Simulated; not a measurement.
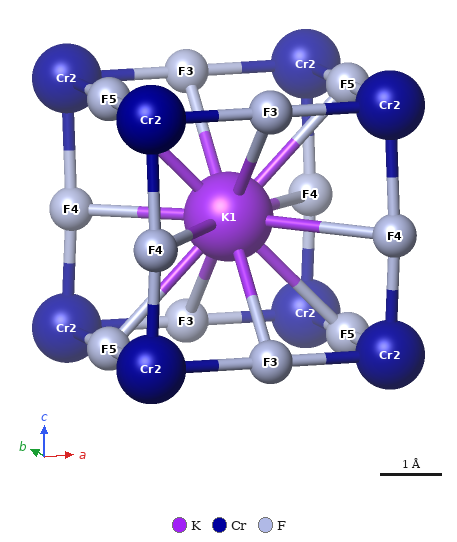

**Figure 1.** The structure as given in the input (ball-and-stick view of the cell of the calculation, seen slightly off an axis; atoms are numbered from 1 in the order of the input).

**Single-point calculation, with input and output: KCrF$_{3}$ (part 1 of 4)**

KCrF$_{3}$ (P1, 5 atoms in the cell), computed with DFT PBE+U, scalar-relativistic, plane waves, PAW, Ueff = 3.7 eV on Cr d, spin-polarised.

The structure derives from a Materials Project entry. Figures and captions count atoms from 1; the log counts them from 0 in places.

**Log**
```
K: projections on atomic orbitals take those of the free atom [Ne] 3s2 3p6 4s1, of charge +0.00 (hamiltonian.pseudopotentials.projection_atoms); the dataset's partial waves leave at most 2.3e-7 of an orbital's norm unspanned inside its sphere
Cr: projections on atomic orbitals take those of the free atom [Ne] 3s2 3p6 3d5 4s1, of charge +0.00 (hamiltonian.pseudopotentials.projection_atoms); the dataset's partial waves leave at most 7.0e-7 of an orbital's norm unspanned inside its sphere
F: projections on atomic orbitals take those of the free atom [He] 2s2 2p5, of charge +0.00 (hamiltonian.pseudopotentials.projection_atoms); the dataset's partial waves leave at most 1.6e-8 of an orbital's norm unspanned inside its sphere
Engine: dft, aarch64-unknown-linux-gnu
Pseudopotentials: kind: paw
Pseudopotential: K, paw, valence charge 9, recommended cutoff 420 eV (normal), K.paw
Pseudopotential: Cr, paw, valence charge 14, recommended cutoff 420 eV (normal), Cr.paw
Pseudopotential: F, paw, valence charge 7, recommended cutoff 420 eV (normal), F.paw
Functional definition: PBE
  parameter kappa = 0.804
  parameter beta = 0.06672455060314922
  exchange = pbe_x(kappa = kappa, mu = beta*pi^2/3)
  correlation = pbe_c(beta = beta)
Crystal: 5 atoms, lattice volume = 75.132 Å³
Basis set: ecut = 420 eV, 1419 PW (Γ), exchange–correlation on 60×60×60 points (8 copies of the dense FFT grid, shifted against one another)
Bands: 29, of which v1, the nominal top of the filled ones, is band 22 counted from 1 (21 counted from 0)
Symmetry: 1 space group operations
Space group: P1 (ITA 1), of the structure as read, at distance tolerance 4.2e-5 Å
Magnetic group: BNS 1.1 (UNI 1), of the structure as read, at distance tolerance 4.2e-5 Å
k-points: 112 of 216 (time reversal used)
Non-local potential: K, projectors of the file, l = 0: 3, l = 1: 2, l = 2: 2
Non-local potential: Cr, projectors of the file, l = 0: 3, l = 1: 2, l = 2: 3, l = 3: 1
Non-local potential: F, projectors of the file, l = 0: 2, l = 1: 2, l = 2: 1
PAW form: soft (Blöchl's): semilocal exchange-correlation on the pseudo side does not see the compensation charge
PAW one-centre angular grid: K, 110 points (default); XC on 64 Gauss nodes
PAW one-centre angular grid: Cr, 590 points (default); XC on 64 Gauss nodes
PAW one-centre angular grid: F, 110 points (default); XC on 64 Gauss nodes
Initial density: superposition of atomic densities (chi_scale 0.1, normalization cell, long waves kept (reshape's long-wave potential 0.00 eV rms))
Starting moments: Σ|m| = 3.33 μB on 3 of 5 sites
Initial wavefunctions: pseudopotential atomic-orbital guess
Functional: x = pbe(κ = 0.804, μ = 0.2195149727645171), c = pbe(β = 0.06672455060314922)
SCF iter   1: F=—  HF=-7348.826314 eV  |F-HF|=—  |Δ(HF+E_count)|=         —  Δρ=1.36e-1 (↑9.02e-2 ↓1.36e-1)  dr2=3.18e1  dr2_m=8.97e-1  M=-4.000 μB ∫|m|=4.346 μB  β_m=0.30  ethr=3.10e-3  ⟨swp⟩=6.6  Hψ=28017  notcnv=0
preconditioner: auto → Kerker (q_TF=auto, 2.496 Å⁻¹)  [metal: Δε(μ)=0.022 eV  Ē_g=12.538 eV  σ=0.050 eV  W_gap=0.25  n_scr=18 (ndim 8)  ℏωp=25.0 eV  f_vac=0.013  D(μ)=1.28/eV (n_scr^D=6)]
spin=Collinear: Kerker preconditioning applied to the charge; magnetization (m = ρ↑ − ρ↓) channel mixes plain (no charge-response kernel on spin).
SCF iter   2: F=—  HF=-7343.318113 eV  |F-HF|=—  |Δ(HF+E_count)|=    5.51e0  Δρ=3.96e-2 (↑2.28e-2 ↓3.96e-2)  dr2=2.73e0  dr2_m=2.37e-1  M=-4.000 μB ∫|m|=4.202 μB  β_m=0.30  ethr=3.10e-3  ⟨swp⟩=2.9  Hψ=15294  notcnv=0  defer=396
SCF iter   3: F=—  HF=-7343.137022 eV  |F-HF|=—  |Δ(HF+E_count)|=   1.81e-1  Δρ=2.16e-2 (↑1.53e-2 ↓2.16e-2)  dr2=9.58e-1  dr2_m=9.24e-2  M=-4.000 μB ∫|m|=4.161 μB  β_m=0.30  ethr=3.10e-3  ⟨swp⟩=2.8  Hψ=10476  notcnv=0  defer=384
SCF iter   4: F=—  HF=-7343.058452 eV  |F-HF|=—  |Δ(HF+E_count)|=   7.86e-2  Δρ=1.31e-2 (↑1.31e-2 ↓1.22e-2)  dr2=2.54e-1  dr2_m=3.86e-2  M=-4.000 μB ∫|m|=4.123 μB  β_m=0.30  ethr=2.18e-3  ⟨swp⟩=4.1  Hψ=15233  notcnv=0  defer=376
SCF iter   5: F=—  HF=-7343.123509 eV  |F-HF|=—  |Δ(HF+E_count)|=   6.51e-2  Δρ=8.12e-3 (↑8.12e-3 ↓6.58e-3)  dr2=8.56e-2  dr2_m=2.05e-2  M=-4.000 μB ∫|m|=4.137 μB  β_m=0.30  ethr=5.77e-4  ⟨swp⟩=2.6  Hψ=9983  notcnv=0  defer=328
Mixer restart at iter 5: flushing history
spin-set hold released at iteration 5 (site moments contracting): the magnetisation degrees of freedom join the quasi-Newton model from the next iteration; the mixer history was flushed
SCF iter   6: F=—  HF=-7343.168921 eV  |F-HF|=—  |Δ(HF+E_count)|=   4.54e-2  Δρ=6.16e-3 (↑6.16e-3 ↓4.90e-3)  dr2=6.31e-2  dr2_m=1.08e-2  M=-4.000 μB ∫|m|=4.139 μB  β_m=0.65  ethr=1.95e-4  ⟨swp⟩=2.1  Hψ=7492  notcnv=0  defer=328
SCF iter   7: F=—  HF=-7343.209569 eV  |F-HF|=—  |Δ(HF+E_count)|=   4.06e-2  Δρ=1.75e-3 (↑1.18e-3 ↓1.75e-3)  dr2=1.25e-2  dr2_m=2.46e-4  M=-4.000 μB ∫|m|=4.151 μB  β_m=0.82  ethr=1.44e-4  ⟨swp⟩=3.0  Hψ=11695  notcnv=0  defer=328
SCF iter   8: F=—  HF=-7343.209099 eV  |F-HF|=—  |Δ(HF+E_count)|=   4.70e-4  Δρ=2.09e-3 (↑7.07e-4 ↓2.09e-3)  dr2=4.66e-3  dr2_m=6.30e-4  M=-4.000 μB ∫|m|=4.151 μB  β_m=0.91  ethr=2.84e-5  ⟨swp⟩=2.6  Hψ=11982  notcnv=0  defer=331
SCF iter   9: F=—  HF=-7343.216539 eV  |F-HF|=—  |Δ(HF+E_count)|=   7.44e-3  Δρ=3.33e-3 (↑3.43e-4 ↓3.33e-3)  dr2=3.71e-3  dr2_m=1.92e-3  M=-4.000 μB ∫|m|=4.150 μB  β_m=0.96  ethr=1.06e-5  ⟨swp⟩=2.2  Hψ=11633  notcnv=0  defer=331
SCF iter  10: F=—  HF=-7343.221260 eV  |F-HF|=—  |Δ(HF+E_count)|=   4.72e-3  Δρ=3.31e-3 (↑3.04e-4 ↓3.31e-3)  dr2=3.79e-3  dr2_m=1.89e-3  M=-4.000 μB ∫|m|=4.147 μB  β_m=0.10  ethr=8.42e-6  ⟨swp⟩=1.2  Hψ=6896  notcnv=0  defer=327
SCF iter  11: F=—  HF=-7343.227990 eV  |F-HF|=—  |Δ(HF+E_count)|=   6.73e-3  Δρ=3.37e-3 (↑4.39e-4 ↓3.37e-3)  dr2=4.75e-3  dr2_m=1.92e-3  M=-4.000 μB ∫|m|=4.142 μB  β_m=0.29  ethr=8.42e-6  ⟨swp⟩=1.8  Hψ=7390  notcnv=0  defer=327
SCF iter  12: F=—  HF=-7343.211688 eV  |F-HF|=—  |Δ(HF+E_count)|=   1.63e-2  Δρ=3.03e-3 (↑2.89e-4 ↓3.03e-3)  dr2=3.30e-3  dr2_m=1.56e-3  M=-4.000 μB ∫|m|=4.152 μB  β_m=0.17  ethr=8.42e-6  ⟨swp⟩=2.2  Hψ=11949  notcnv=0  defer=325
SCF iter  13: F=—  HF=-7343.205742 eV  |F-HF|=—  |Δ(HF+E_count)|=   5.95e-3  Δρ=1.39e-3 (↑3.60e-4 ↓1.39e-3)  dr2=1.32e-3  dr2_m=3.49e-4  M=-4.000 μB ∫|m|=4.157 μB  β_m=0.33  ethr=7.49e-6  ⟨swp⟩=2.3  Hψ=12662  notcnv=0  defer=315
SCF iter  14: F=—  HF=-7343.221920 eV  |F-HF|=—  |Δ(HF+E_count)|=   1.62e-2  Δρ=3.37e-3 (↑4.28e-4 ↓3.37e-3)  dr2=4.25e-3  dr2_m=1.92e-3  M=-4.000 μB ∫|m|=4.146 μB  β_m=0.67  ethr=3.00e-6  ⟨swp⟩=2.5  Hψ=13249  notcnv=0  defer=291  recentre
SCF iter  15: F=—  HF=-7343.204777 eV  |F-HF|=—  |Δ(HF+E_count)|=   1.71e-2  Δρ=4.00e-4 (↑1.60e-4 ↓4.00e-4)  dr2=1.24e-4  dr2_m=2.61e-5  M=-4.000 μB ∫|m|=4.156 μB  β_m=0.83  ethr=3.00e-6  ⟨swp⟩=2.2  Hψ=12789  notcnv=0  defer=295
SCF iter  16: F=—  HF=-7343.204925 eV  |F-HF|=—  |Δ(HF+E_count)|=   1.48e-4  Δρ=4.33e-4 (↑7.87e-5 ↓4.33e-4)  dr2=8.36e-5  dr2_m=3.08e-5  M=-4.000 μB ∫|m|=4.156 μB  β_m=0.92  ethr=2.82e-7  ⟨swp⟩=2.0  Hψ=9735  notcnv=0  defer=295
SCF iter  17: F=—  HF=-7343.205006 eV  |F-HF|=—  |Δ(HF+E_count)|=   8.15e-5  Δρ=4.57e-4 (↑7.75e-5 ↓4.57e-4)  dr2=8.51e-5  dr2_m=3.45e-5  M=-4.000 μB ∫|m|=4.156 μB  β_m=0.96  ethr=1.90e-7  ⟨swp⟩=1.0  Hψ=6329  notcnv=0  defer=295
SCF iter  18: F=—  HF=-7343.206453 eV  |F-HF|=—  |Δ(HF+E_count)|=   1.45e-3  Δρ=1.28e-3 (↑1.26e-4 ↓1.28e-3)  dr2=6.41e-4  dr2_m=2.74e-4  M=-4.000 μB ∫|m|=4.155 μB  β_m=0.98  ethr=1.90e-7  ⟨swp⟩=2.0  Hψ=11182  notcnv=0  defer=295  recentre
SCF iter  19: F=—  HF=-7343.205336 eV  |F-HF|=—  |Δ(HF+E_count)|=   1.12e-3  Δρ=7.85e-4 (↑8.11e-5 ↓7.85e-4)  dr2=2.49e-4  dr2_m=1.02e-4  M=-4.000 μB ∫|m|=4.156 μB  β_m=0.41  ethr=1.90e-7  ⟨swp⟩=2.0  Hψ=11266  notcnv=0  defer=295
SCF iter  20: F=—  HF=-7343.204919 eV  |F-HF|=—  |Δ(HF+E_count)|=   4.17e-4  Δρ=5.21e-4 (↑6.83e-5 ↓5.21e-4)  dr2=9.65e-5  dr2_m=4.68e-5  M=-4.000 μB ∫|m|=4.156 μB  β_m=0.89  ethr=1.90e-7  ⟨swp⟩=2.0  Hψ=11105  notcnv=0  defer=295
SCF iter  21: F=—  HF=-7343.204767 eV  |F-HF|=—  |Δ(HF+E_count)|=   1.52e-4  Δρ=2.75e-4 (↑3.52e-5 ↓2.75e-4)  dr2=3.62e-5  dr2_m=1.33e-5  M=-4.000 μB ∫|m|=4.156 μB  β_m=0.71  ethr=1.90e-7  ⟨swp⟩=2.0  Hψ=11063  notcnv=0  defer=295
SCF iter  22: F=—  HF=-7343.204713 eV  |F-HF|=—  |Δ(HF+E_count)|=   5.45e-5  Δρ=2.55e-5 (↑1.91e-5 ↓2.55e-5)  dr2=1.31e-6  dr2_m=1.00e-7  M=-4.000 μB ∫|m|=4.156 μB  β_m=0.85  ethr=8.22e-8  ⟨swp⟩=2.0  Hψ=10597  notcnv=0  defer=296
SCF iter  23: F=—  HF=-7343.204715 eV  |F-HF|=—  |Δ(HF+E_count)|=   2.39e-6  Δρ=1.18e-5 (↑9.63e-6 ↓1.18e-5)  dr2=3.02e-7  dr2_m=1.11e-8  M=-4.000 μB ∫|m|=4.156 μB  β_m=0.93  ethr=2.98e-9  ⟨swp⟩=2.0  Hψ=9463  notcnv=0  defer=296
SCF iter  24: F=—  HF=-7343.204715 eV  |F-HF|=—  |Δ(HF+E_count)|=   4.15e-7  Δρ=1.30e-5 (↑6.01e-6 ↓1.30e-5)  dr2=1.53e-7  dr2_m=1.98e-8  M=-4.000 μB ∫|m|=4.156 μB  β_m=0.94  ethr=6.87e-10  ⟨swp⟩=2.0  Hψ=10248  notcnv=0  defer=296
SCF iter  25: F=—  HF=-7343.204715 eV  |F-HF|=—  |Δ(HF+E_count)|=   5.18e-8  Δρ=1.35e-5 (↑3.66e-6 ↓1.35e-5)  dr2=9.97e-8  dr2_m=2.67e-8  M=-4.000 μB ∫|m|=4.156 μB  β_m=0.97  ethr=2.27e-10  ⟨swp⟩=10.1  Hψ=27363  notcnv=0
SCF iter  26: F=—  HF=-7343.204716 eV  |F-HF|=—  |Δ(HF+E_count)|=   1.52e-7  Δρ=1.86e-5 (↑4.73e-6 ↓1.86e-5)  dr2=1.59e-7  dr2_m=5.24e-8  M=-4.000 μB ∫|m|=4.156 μB  β_m=0.99  ethr=2.27e-10  ⟨swp⟩=3.6  Hψ=19614  notcnv=0
SCF iter  27: F=—  HF=-7343.204716 eV  |F-HF|=—  |Δ(HF+E_count)|=   1.76e-8  Δρ=1.79e-5 (↑3.49e-6 ↓1.79e-5)  dr2=1.34e-7  dr2_m=5.05e-8  M=-4.000 μB ∫|m|=4.156 μB  β_m=0.99  ethr=2.27e-10  ⟨swp⟩=2.0  Hψ=8960  notcnv=0
SCF iter  28: F=-7343.204715 eV  HF=-7343.204715 eV  |F-HF|=6.97e-9  |Δ(HF+E_count)|=   2.44e-7  Δρ=4.52e-6 (↑1.04e-6 ↓4.52e-6)  dr2=8.58e-9  dr2_m=3.19e-9  M=-4.000 μB ∫|m|=4.156 μB  ethr=2.27e-10  ⟨swp⟩=2.0  Hψ=19992  notcnv=0
SCF 1 converged in 28 iterations: F = -7343.204715 eV  dr2 = 8.58e-9
  greatest PAW one-centre occupation: 1.000 electrons in one spin orbital (limit 2), on the Cr atom at site 1 (counted from 0), in its partial waves of l = 0
Following the negative reading down, search 1: the free energy F (with its fill's electron-count term) along its direction. At the converged state itself: F - F(close) = -9.095e-13 eV
  point 1 (+, 4.0e-4 eV away): F - F(close) = -1.599e-4 eV
  point 2 (+, 1.6e-3 eV away): F - F(close) = -5.097e-4 eV
  point 3 (+, 6.4e-3 eV away): F - F(close) = -1.577e-3 eV
  point 4 (+, 2.6e-2 eV away): F - F(close) = -7.123e-3 eV
  point 5 (+, 1.0e-1 eV away): F - F(close) = -2.457e-2 eV
  point 6 (+, 4.1e-1 eV away): F - F(close) = -7.592e-2 eV
  point 7 (+, 1.6e0 eV away): F - F(close) = -1.047e-1 eV
  point 8 (+, 6.6e0 eV away): F - F(close) = +4.408e-3 eV
  point 9 (-, 1.0e-1 eV away): F - F(close) = -2.765e-2 eV
  point 10 (-, 4.1e-1 eV away): F - F(close) = -6.262e-2 eV
  point 11 (-, 1.6e0 eV away): F - F(close) = -6.849e-2 eV
  point 12 (-, 6.6e0 eV away): F - F(close) = +1.153e-1 eV
Initial density: handed on by an earlier stage of this run
Starting moments: Σ|m| = 3.33 μB on 3 of 5 sites; this step starts from the density that it was given
Initial wavefunctions: those handed on with the density
iter 1 solved again at ethr=3.10e-4 eV; its pass at ethr=3.10e-3 eV (dr2=1.37e-1 eV) is discarded
```

The run behind this (5 atoms in its input) took 16 min on 2 threads of Arm Neoverse N1, with a peak memory of 1.6 GiB. Launch command: `dft run input.yaml --threads 2 --pin off --max-ram 4096MiB --backend cpu --events-out ev --progress --plain --runs-dir out`. The host was shared, and the program was a development build.
